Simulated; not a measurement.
# BrNO (P2_1/c): G0W0 against the exchange fraction of its start, part 2 of 2

Wanted: the sensitivity of G0W0 for BrNO (P2_1/c) to the exact-exchange fraction.

G0W0 on a series of starts, plane waves, PAW. Known limits of the many-body steps: not at the basis limit; no spin-orbit coupling; coarse k mesh.

So far. Step 5 (Start PBE with 50 % screened exact exchange): Against the run with 2×2×2 mesh, 1002 empty bands, screening to 140 eV, PAW set soft_1 files on PBE with 40 % screened exact exchange, the gap moves by +0.16 eV, while the start moved by +0.48 eV.

## 6. Start PBE with 60 % screened exact exchange

This step: G0W0 on PBE with a share 0.6 of screened exact exchange (omega 0.2078 1/A), plane waves, PAW; PAW set soft_1.

input.yaml reads:

```yaml
crystal:
  lattice:
    - [6.492868, 0.0, 0.0]
    - [0.0, 6.261619, 0.0]
    - [-4.509926, 0.0, 6.5524]
  atoms:
    - { symbol: Br, position: [0.8149301451, 0.6530081721, 0.069303501] }
    - { symbol: Br, position: [0.1850698549, 0.1530081721, 0.430696499] }
    - { symbol: Br, position: [0.1850698549, 0.3469918279, 0.930696499] }
    - { symbol: Br, position: [0.8149301451, 0.8469918279, 0.569303501] }
    - { symbol: "N", position: [0.7535491535, 0.1760575919, 0.3784998518] }
    - { symbol: "N", position: [0.2464508465, 0.6760575919, 0.1215001482] }
    - { symbol: "N", position: [0.2464508465, 0.8239424081, 0.6215001482] }
    - { symbol: "N", position: [0.7535491535, 0.3239424081, 0.8784998518] }
    - { symbol: O, position: [0.7293037313, 0.3212916127, 0.4494705311] }
    - { symbol: O, position: [0.2706962687, 0.8212916127, 0.0505294689] }
    - { symbol: O, position: [0.2706962687, 0.6787083873, 0.5505294689] }
    - { symbol: O, position: [0.7293037313, 0.1787083873, 0.9494705311] }
kpoints:
  mp_grid: { grid: [2, 2, 2] }
hamiltonian:
  xc:
    exchange: pbe
    correlation: pbe
    exx: { coeff: 0.6, omega: 0.2078 }
  pseudopotentials: { kind: paw, paw: { folder: soft_1 } }
scf:
  occupations: { method: fixed }
gw:
  n_empty_bands: 1002
  ecut_chi: 140.0
  qp_bands: [v4, c4]
  qp_kpoints: band_edges
  screening: { model: contour_deformation }
```

The run is started by

```
> dft run input.yaml --threads 2 --pin off --max-ram 92160MiB --backend cuda --events-out ev --progress --plain --runs-dir out --devices 1 --max-vram 13GiB
```

Numbers of over 12 decimals in the logs are rounded to 6 here.

What it wrote:

```text
GPUs: using 1 of 1 available (devices: 1).
[...]
GPU FFT provider: cuFFT
GPU libraries: cuBLAS 13.8.2, cuFFT 12.4.0, cuSOLVER 12.3.4
Crystal: 12 atoms, lattice volume = 266.393 Å³
Basis set: ecut = 420 eV, 5195 PW (Γ)
Bands: 48, of which v1, the nominal top of the filled ones, is band 36 counted from 1 (35 counted from 0)
Symmetry: 4 space group operations
[...]
k-points: 8
[...]
0    39      3.5549   -11.5477    -3.4370   -15.4398  0.7789     4.0132     4.0100  root
     0    40      3.7360   -11.9242    -3.6639   -15.9958  0.7689     4.1466     4.1437  root
[...]
7    37      3.3607   -11.3153    -3.7384   -15.4424  0.7694     3.7521     3.7494  root
     7    38      3.3607   -11.3153    -3.7384   -15.4424  0.7694     3.7521     3.7494  root
     7    39      3.9256   -11.5536    -3.6610   -15.5926  0.7680     4.3063     4.3036  root
     7    40      3.9256   -11.5536    -3.6610   -15.5926  0.7680     4.3063     4.3036  root
[key lines of the parts left out:]
Free energy (F): -14937.175667 eV
Fermi energy:    -0.994286 eV
```

It took 2.7 min on 1 × NVIDIA H100 80GB HBM3 (shared by 6 runs) with 2 threads of AMD EPYC 7R13 (Zen 3), shared host; peak memory 3 GiB.

Numbers from this step:

* bands summed: 1038
* RPA ε∞ on this mesh (eigenvalues): 2.087, 2.783, 2.793
* plane waves in the screening matrix: 993
* G0W0 gap on the mesh: 4.552 eV
* k of the valence top: 0, 0, 0
* k of the conduction bottom: 0, 0, 0
* starting gap on the mesh: 4.165 eV
* least direct G0W0 gap on the computed points: 4.552 eV

Against the run with 2×2×2 mesh, 1002 empty bands, screening to 140 eV, PAW set soft_1 files on PBE with 50 % screened exact exchange, the gap moves by +0.14 eV, while the start moved by +0.49 eV.

## 7. Start PBE with 75 % screened exact exchange

This step: G0W0 on PBE with a share 0.75 of screened exact exchange (omega 0.2078 1/A), plane waves, PAW; PAW set soft_1.

input.yaml, as its differences from that of step 6:

```diff
@@ -24,3 +24,3 @@
     correlation: pbe
-    exx: { coeff: 0.6, omega: 0.2078 }
+    exx: { coeff: 0.75, omega: 0.2078 }
   pseudopotentials: { kind: paw, paw: { folder: soft_1 } }
```

What it wrote:

```text
GPUs: using 1 of 1 available (devices: 1).
[...]
GPU FFT provider: cuFFT
GPU libraries: cuBLAS 13.8.2, cuFFT 12.4.0, cuSOLVER 12.3.4
Crystal: 12 atoms, lattice volume = 266.393 Å³
Basis set: ecut = 420 eV, 5195 PW (Γ)
Bands: 48, of which v1, the nominal top of the filled ones, is band 36 counted from 1 (35 counted from 0)
Symmetry: 4 space group operations
[...]
k-points: 8
[...]
0    39      3.8545   -11.2697    -3.2764   -14.7793  0.8021     4.0884     4.0878  root
     0    40      4.0804   -11.5720    -3.5174   -15.2231  0.7919     4.2143     4.2140  root
[...]
7    37      3.7099   -11.0235    -3.5235   -14.6743  0.7942     3.8374     3.8371  root
     7    38      3.7099   -11.0235    -3.5235   -14.6743  0.7942     3.8374     3.8371  root
     7    39      4.2522   -11.8819    -3.3981   -15.4806  0.7937     4.4533     4.4528  root
     7    40      4.2522   -11.8819    -3.3981   -15.4806  0.7937     4.4533     4.4528  root
[key lines of the parts left out:]
Free energy (F): -14940.170334 eV
Fermi energy:    -1.449118 eV
```

Run time: 2.5 min. Hardware: 1 × NVIDIA H100 80GB HBM3 (shared by 6 runs) with 2 threads; peak memory 3 GiB; 2.8 min of CPU time.

This step gave:

* bands summed: 1038
* RPA ε∞ on this mesh (eigenvalues): 1.992, 2.568, 2.612
* plane waves in the screening matrix: 993
* G0W0 gap on the mesh: 4.733 eV
* k of the valence top: 0, -0.5, 0
* k of the conduction bottom: 0, 0, 0
* starting gap on the mesh: 4.934 eV
* least direct G0W0 gap on the computed points: 4.734 eV

Against the run with 2×2×2 mesh, 1002 empty bands, screening to 140 eV, PAW set soft_1 files on PBE with 60 % screened exact exchange, the gap moves by +0.18 eV, while the start moved by +0.77 eV.

## 8. The series

All with 2×2×2 mesh, 1002 empty bands, screening to 140 eV, PAW set soft_1 files. The hybrids mix exact exchange into PBE, at short range alone; the row at zero is PBE. Times are wall times on 1 × NVIDIA H100 80GB HBM3 (shared by 6 runs) with 2 threads of AMD EPYC 7R13 (Zen 3), shared host, good to a factor of about two.

```
exact-exchange fraction  starting gap (eV)  G0W0 gap (eV)  shift (eV)  mean RPA ε∞     time
                      0               1.48           3.27       +1.79         4.02     29 s
                   0.35               2.97           4.17       +1.20         2.93  2.5 min
                    0.4               3.20           4.26       +1.06         2.84  2.4 min
                    0.5               3.67           4.41       +0.74         2.68  2.5 min
                    0.6               4.17           4.55       +0.39         2.55  2.7 min
                   0.75               4.93           4.73       −0.20         2.39  2.5 min
```

How the two edges are built up, in eV (the quasiparticle level is the starting level plus Σx plus Σc less Vxc):

```
                                  run               edge  start      Σx     Σc     Vxc     Z     QP
                                  PBE        valence top   0.68  -19.82   2.47  -16.53  0.67  -0.15
                                  PBE  conduction bottom   2.15  -12.42  -4.59  -17.98  0.62   3.12
PBE with 75 % screened exact exchange        valence top  -1.47  -19.81   1.47  -18.75  0.82  -1.06
PBE with 75 % screened exact exchange  conduction bottom   3.49  -11.02  -3.37  -14.58  0.80   3.67
```

For a hybrid start, Vxc holds its share of exact exchange. Where G0W0 reorders the edges (PBE with 75 % screened exact exchange), the two states listed lie further apart at the start than the starting gap.

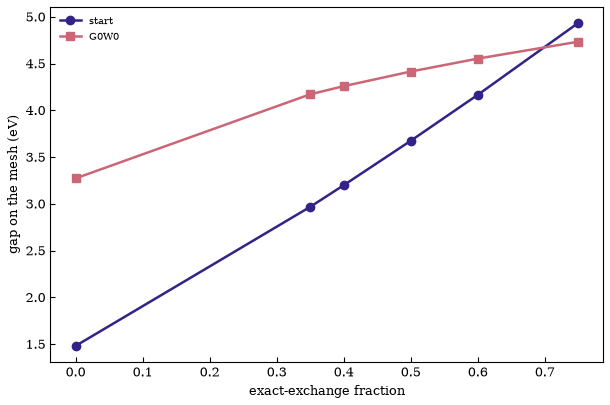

Starting and G0W0 gaps against the exact-exchange fraction.

## 9. Results

```json
{
 "PBE": "start 1.48 eV, G0W0 3.27 eV",
 "PBE with 35 % screened exact exchange": "start 2.97 eV, G0W0 4.17 eV",
 "PBE with 40 % screened exact exchange": "start 3.20 eV, G0W0 4.26 eV",
 "PBE with 50 % screened exact exchange": "start 3.67 eV, G0W0 4.41 eV",
 "PBE with 60 % screened exact exchange": "start 4.17 eV, G0W0 4.55 eV",
 "PBE with 75 % screened exact exchange": "start 4.93 eV, G0W0 4.73 eV",
 "known limits": "not at the basis limit; no spin-orbit coupling; coarse k mesh"
}
```

**Reading.** From 0 to 0.75 the starting gap changes by +3.45 eV and the G0W0 gap by +1.46 eV, while the mean ε∞ goes from 4.02 to 2.39. Bands and cutoff are finite, so the gap is not at the basis limit. The miss can reach some tenths of an eV and take either sign; the mesh is an error of its own. The 2×2×2 mesh is coarse for this cell (its supercell is 13 Å along the shortest edge). The RPA ε∞ on it, from the PBE start, is 3.12, 4.17 and 4.78; such meshes misread the long-range screening, most where the gap is narrow. The many-body steps are scalar-relativistic: spin-orbit coupling is not in them.

[Paths, hosts, dates, memory and timing lines, banners, echoed tables and standing remarks are left out of the program output.]

[Logs are printed without paths, hosts, clocks, repeated set-up lines and the standing remarks that a program may print on its own settings, such as how far it seeks lower states.]

[Runs of the session that timed out or met a known fault of the program may be left out.]

[Cells called generated may have been cut or substituted from an entry of the Crystallography Open Database or the Materials Project.]

[Hosts, paths, dates, database ids (printed as entryN), source tags and the programs' standing remarks are cut or masked in the printed files.]
